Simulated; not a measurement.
# CH7InO3Si: one molecule under many settings

Aim: run CH7InO3Si under a spread of inputs, and see what each costs and gives.

The runs use an electronic-structure code, Gaussian basis; the settings change from run to run.

4 further runs of the same task are left out: 4 that didn't finish.

### 1 The geometry

An earlier PBE0-D4 in a triple-zeta def2 set relaxation fixed the geometry. In takes a core potential in def2 sets; no spin-orbit term is included.

SMILES `C[O][In]([OH])[O][SiH3]`, 13 atoms, charge 0, spin multiplicity 1.

Atoms are counted from 1 here; the program's logs count them from 0.

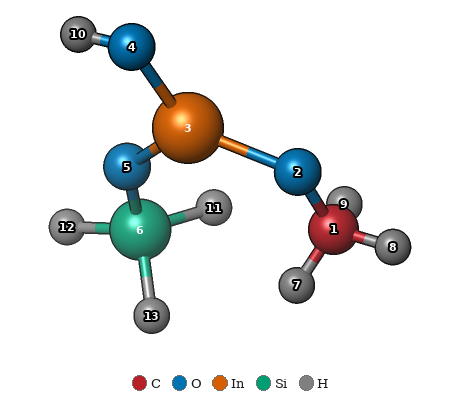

The geometry (carbon red, oxygen blue, indium orange, silicon teal, hydrogen grey); atoms are numbered from 1 in the order of the file.

### 2 wB97/x2c-TZVPPall

Set apart from the defaults: charge +1, multiplicity 2, atoms shaken by 0.15 Å.

The input, in.yaml:

```yaml
crystal:
  periodic: [false, false, false]
  atoms:
    - {symbol: C, position_ang: [-0.024567, -1.382018, 1.550262]}
    - {symbol: O, position_ang: [1.473896, -1.363225, 1.013948]}
    - {symbol: In, position_ang: [1.319765, 0.237990, -0.255010]}
    - {symbol: O, position_ang: [3.355857, 0.689181, -1.372471]}
    - {symbol: O, position_ang: [-0.139453, 1.086137, -1.085017]}
    - {symbol: Si, position_ang: [-1.623335, 0.991185, -1.207269]}
    - {symbol: H, position_ang: [-0.381352, -0.703479, 1.763596]}
    - {symbol: H, position_ang: [0.125346, -2.467564, 2.266315]}
    - {symbol: H, position_ang: [-0.526575, -2.076244, 0.844145]}
    - {symbol: H, position_ang: [3.054866, 1.572013, -1.712985]}
    - {symbol: H, position_ang: [-2.206497, -0.292232, -1.153868]}
    - {symbol: H, position_ang: [-2.261003, 1.927506, -1.767814]}
    - {symbol: H, position_ang: [-2.320820, 1.518561, 0.669402]}
basis:
  gaussian: {orbitals: x2c-TZVPPall}
total_charge: 1
magnetization: {spin_polarized: true, initial_magnetization: 1}
hamiltonian: {xc: {name: wB97}}
output: {forces: true}
```

Command:

```
> dft run in.yaml --threads 2 --pin off --events-out ev --progress --plain --max-ram 32768MiB --backend cpu
```

Output, cut to the lines that bear on the results:

```text
Functional definition: wB97
  name "wB97"
  cite "Chai & Head-Gordon, J. Chem. Phys. 128, 084106 (2008) doi:10.1063/1.2834918"
  cite "Becke, J. Chem. Phys. 107, 8554 (1997) doi:10.1063/1.475007"
[...]
  # The coefficients of nought are those of the uniform gas.
[...]
      + integral(e_c_pw_opposite_spin*poly(b97_u_opposite, 1, cos1, cos2, cos3, cos4))
1901 factors; their error is unknown
552 factors; integrals over basis functions are off by at most 3.5e-5 eV
[...]
mean field -175223.88799461 eV, -6439.3591127847 hartree, gradient 7.0e-5 eV, S^2 0.753116; 2 other end points of the search recorded, 0 dependent functions left out
[...]
reference -175223.88798204 eV, -6439.3591123230 hartree; 50, 49 occupied and 274, 275 virtual orbitals, 1901 factors
Total energy: -175223.88798204 eV, -6439.3591123230 hartree
Relativity: scalar
Atom 0 at    -0.024567    -1.382018     1.550262 Å, force    14.447964   -28.546233    -6.679265 eV/Å
Atom 1 at     1.473896    -1.363225     1.013948 Å, force    -3.516904     2.851143    -0.214933 eV/Å
Atom 2 at     1.319765     0.237990    -0.255010 Å, force     7.747417    -2.694915     0.353501 eV/Å
Atom 3 at     3.355857     0.689181    -1.372471 Å, force    -4.070758     0.788628     1.385016 eV/Å
Atom 4 at    -0.139453     1.086137    -1.085017 Å, force     0.957269     1.757673    -0.429723 eV/Å
Atom 5 at    -1.623335     0.991185    -1.207269 Å, force    -0.629251    -3.745438     1.466819 eV/Å
Atom 6 at    -0.381352    -0.703479     1.763596 Å, force   -10.911827    21.346239     7.543234 eV/Å
Atom 7 at     0.125346    -2.467564     2.266315 Å, force    -0.733445     4.286294    -0.770035 eV/Å
Atom 8 at    -0.526575    -2.076244     0.844145 Å, force    -0.397573     1.428541    -0.446787 eV/Å
Atom 9 at     3.054866     1.572013    -1.712985 Å, force     0.862967    -1.054526     0.162188 eV/Å
Atom 10 at    -2.206497    -0.292232    -1.153868 Å, force    -0.628105    -1.158563     0.319462 eV/Å
Atom 11 at    -2.261003     1.927506    -1.767814 Å, force    -3.162026     4.774897    -2.558972 eV/Å
Atom 12 at    -2.320820     1.518561     0.669402 Å, force     0.034273    -0.033739    -0.130504 eV/Å
Dipole moment:    -2.761813     0.825228    -0.037464 e Å
```

Run time: 78 s. Hardware: 2 threads, shared host; peak memory 1.4 GiB.

Largest force 32.684 eV/Å, ⟨S²⟩ 0.753.

### 3 PBE0/def2-mTZVPP

Options: finite nuclei, D3(BJ) with three-body dispersion.

The input, in.yaml:

```yaml
crystal:
  periodic: [false, false, false]
  atoms:
    - {symbol: C, position_ang: [0.056181, -1.545428, 1.500521]}
    - {symbol: O, position_ang: [1.335904, -1.167400, 1.045541]}
    - {symbol: In, position_ang: [1.540538, 0.214160, -0.332420]}
    - {symbol: O, position_ang: [3.252276, 0.820585, -1.067834]}
    - {symbol: O, position_ang: [-0.077814, 1.094759, -1.059738]}
    - {symbol: Si, position_ang: [-1.692353, 1.031448, -0.866177]}
    - {symbol: H, position_ang: [-0.510214, -0.707507, 1.926116]}
    - {symbol: H, position_ang: [0.191074, -2.290602, 2.290373]}
    - {symbol: H, position_ang: [-0.555588, -2.000805, 0.711877]}
    - {symbol: H, position_ang: [3.114270, 1.506688, -1.727201]}
    - {symbol: H, position_ang: [-2.225281, -0.333901, -1.147378]}
    - {symbol: H, position_ang: [-2.337806, 1.991245, -1.801064]}
    - {symbol: H, position_ang: [-2.091186, 1.386758, 0.527375]}
basis:
  gaussian: {orbitals: def2-mTZVPP, nuclear_model: gaussian}
hamiltonian: {xc: {name: PBE0}, dispersion: d3bjatm}
output: {forces: true}
```

Launched as before.

Output, cut to the lines that bear on the results:

```text
Functional definition: PBE0
  name "PBE0"
  cite "Adamo & Barone, J. Chem. Phys. 110, 6158 (1999) doi:10.1063/1.478522"
  cite "Perdew, Burke & Ernzerhof, Phys. Rev. Lett. 77, 3865 (1996) doi:10.1103/PhysRevLett.77.3865"
  parent pbe
[...]
1848 factors; integrals over basis functions are off by at most 1.4e-3 eV
[...]
mean field -20336.82148770 eV, -747.3644048802 hartree, gradient 5.8e-6 eV, S^2 0.000000; 0 other end points of the search recorded, 0 dependent functions left out
[...]
reference -20336.82153867 eV, -747.3644067533 hartree; 36, 36 occupied and 153, 153 virtual orbitals, 1848 factors
Total energy: -20337.06407145 eV, -747.3733196686 hartree
Atom 0 at     0.056181    -1.545428     1.500521 Å, force    -0.090477    -0.008337     0.011733 eV/Å
Atom 1 at     1.335904    -1.167400     1.045541 Å, force     0.079105    -0.203132     0.196555 eV/Å
[...]
Atom 3 at     3.252276     0.820585    -1.067834 Å, force     0.292338     0.066326    -0.089338 eV/Å
Atom 4 at    -0.077814     1.094759    -1.059738 Å, force     0.027288     0.138067    -0.137507 eV/Å
Atom 5 at    -1.692353     1.031448    -0.866177 Å, force    -0.213732    -0.043727     0.059667 eV/Å
Atom 6 at    -0.510214    -0.707507     1.926116 Å, force     0.000340     0.013038     0.006182 eV/Å
Atom 7 at     0.191074    -2.290602     2.290373 Å, force     0.009570    -0.011211     0.011018 eV/Å
Atom 8 at    -0.555588    -2.000805     0.711877 Å, force    -0.001095    -0.006648    -0.011851 eV/Å
Atom 9 at     3.114270     1.506688    -1.727201 Å, force     0.010962     0.027472    -0.027943 eV/Å
Atom 10 at    -2.225281    -0.333901    -1.147378 Å, force     0.005774     0.013708    -0.001139 eV/Å
Atom 11 at    -2.337806     1.991245    -1.801064 Å, force     0.008383    -0.002490     0.003364 eV/Å
Atom 12 at    -2.091186     1.386758     0.527375 Å, force     0.005293     0.000605    -0.015349 eV/Å
Dipole moment:    -0.134648     0.020404    -0.015106 e Å
```

Wall time 11 s (2 threads, shared host); peak memory 0.61 GiB.

Largest force 0.313 eV/Å, dipole 0.66 D.

### 4 LC-wPBE/def2-TZVPP

This run has unrestricted orbitals.

Changes to in.yaml since step 3:

```diff
@@ -17,4 +17,5 @@
 basis:
-  gaussian: {orbitals: def2-mTZVPP, nuclear_model: gaussian}
-hamiltonian: {xc: {name: PBE0}, dispersion: d3bjatm}
+  gaussian: {orbitals: def2-TZVPP}
+magnetization: {spin_polarized: true, initial_magnetization: 0}
+hamiltonian: {xc: {name: LC-wPBE}}
 output: {forces: true}
```

Launched as before.

Output, cut to the lines that bear on the results:

```text
Functional definition: LC-wPBE
  name "LC-wPBE"
  cite "Vydrov & Scuseria, J. Chem. Phys. 125, 234109 (2006) doi:10.1063/1.2409292"
  cite "Heyd & Scuseria, J. Chem. Phys. 120, 7274 (2004) doi:10.1063/1.1668634"
  cite "Ernzerhof & Perdew, J. Chem. Phys. 109, 3313 (1998) doi:10.1063/1.476928"
  cite "Perdew, Burke & Ernzerhof, Phys. Rev. Lett. 77, 3865 (1996) doi:10.1103/PhysRevLett.77.3865"
  parent pbe
[...]
1722 factors; their error is unknown
580 factors; integrals over basis functions are off by at most 2.8e-5 eV
[...]
mean field -20343.13356519 eV, -747.5963694494 hartree, gradient 5.1e-5 eV, S^2 0.000000; 0 other end points of the search recorded, 0 dependent functions left out
[...]
reference -20343.13356520 eV, -747.5963694498 hartree; 36, 36 occupied and 278, 278 virtual orbitals, 1722 factors
Total energy: -20343.13356520 eV, -747.5963694498 hartree
[...]
Atom 3 at     3.252276     0.820585    -1.067834 Å, force    -0.324440     0.015202     0.011560 eV/Å
Atom 4 at    -0.077814     1.094759    -1.059738 Å, force     0.144423    -0.161024     0.144500 eV/Å
Atom 5 at    -1.692353     1.031448    -0.866177 Å, force    -0.050945     0.040215    -0.035331 eV/Å
Atom 6 at    -0.510214    -0.707507     1.926116 Å, force     0.064128    -0.050229    -0.032667 eV/Å
Atom 7 at     0.191074    -2.290602     2.290373 Å, force    -0.038263     0.059029    -0.062472 eV/Å
Atom 8 at    -0.555588    -2.000805     0.711877 Å, force     0.065826     0.032743     0.047586 eV/Å
Atom 9 at     3.114270     1.506688    -1.727201 Å, force     0.080272    -0.085413     0.076533 eV/Å
Atom 10 at    -2.225281    -0.333901    -1.147378 Å, force     0.036119     0.079983     0.013356 eV/Å
Atom 11 at    -2.337806     1.991245    -1.801064 Å, force     0.034203    -0.062351     0.062327 eV/Å
Atom 12 at    -2.091186     1.386758     0.527375 Å, force     0.028354    -0.018009    -0.083569 eV/Å
Dipole moment:    -0.140166     0.037101    -0.031506 e Å
```

It took 19 s on 2 threads, shared host; peak memory 0.94 GiB.

Largest force 0.374 eV/Å, dipole 0.71 D, ⟨S²⟩ 0.000.

### 5 B3LYP5/def2-TZVPD

Changes to in.yaml since step 4:

```diff
@@ -17,5 +17,4 @@
 basis:
-  gaussian: {orbitals: def2-TZVPP}
-magnetization: {spin_polarized: true, initial_magnetization: 0}
-hamiltonian: {xc: {name: LC-wPBE}}
+  gaussian: {orbitals: def2-TZVPD}
+hamiltonian: {xc: {name: B3LYP5}}
 output: {forces: true}
```

Same command.

Output, cut to the lines that bear on the results:

```text
Functional definition: B3LYP5
  name "B3LYP5"
  cite "Stephens, Devlin, Chabalowski & Frisch, J. Phys. Chem. 98, 11623 (1994) doi:10.1021/j100096a001"
  cite "Becke, Phys. Rev. A 38, 3098 (1988) doi:10.1103/PhysRevA.38.3098"
  cite "Lee, Yang & Parr, Phys. Rev. B 37, 785 (1988) doi:10.1103/PhysRevB.37.785"
  cite "Vosko, Wilk & Nusair, Can. J. Phys. 58, 1200 (1980) doi:10.1139/p80-159"
[...]
1878 factors; their error is unknown
[...]
mean field -20344.17840607 eV, -747.6347666437 hartree, gradient 2.3e-5 eV, S^2 0.000000; 0 other end points of the search recorded, 0 dependent functions left out
[...]
reference -20344.17875657 eV, -747.6347795244 hartree; 36, 36 occupied and 283, 283 virtual orbitals, 1878 factors
Total energy: -20344.17875657 eV, -747.6347795244 hartree
Atom 0 at     0.056181    -1.545428     1.500521 Å, force    -0.370482    -0.164424     0.186899 eV/Å
[...]
Atom 3 at     3.252276     0.820585    -1.067834 Å, force     0.325174     0.004485    -0.031242 eV/Å
Atom 4 at    -0.077814     1.094759    -1.059738 Å, force    -0.087263     0.125040    -0.115500 eV/Å
Atom 5 at    -1.692353     1.031448    -0.866177 Å, force    -0.321915     0.035536    -0.009350 eV/Å
Atom 6 at    -0.510214    -0.707507     1.926116 Å, force     0.021969    -0.027512    -0.001359 eV/Å
Atom 7 at     0.191074    -2.290602     2.290373 Å, force    -0.001023     0.008073    -0.009017 eV/Å
Atom 8 at    -0.555588    -2.000805     0.711877 Å, force     0.020534     0.001802     0.023963 eV/Å
Atom 9 at     3.114270     1.506688    -1.727201 Å, force     0.029189     0.130106    -0.129894 eV/Å
Atom 10 at    -2.225281    -0.333901    -1.147378 Å, force     0.024701     0.067031     0.007828 eV/Å
Atom 11 at    -2.337806     1.991245    -1.801064 Å, force     0.030023    -0.043612     0.043522 eV/Å
Atom 12 at    -2.091186     1.386758     0.527375 Å, force     0.019284    -0.011869    -0.068636 eV/Å
Dipole moment:    -0.116350     0.017845    -0.013873 e Å
```

Wall time 24 s (2 threads, shared host); peak memory 1.4 GiB.

Largest force 0.446 eV/Å, dipole 0.57 D.

(Continued in part 2 of 2.)
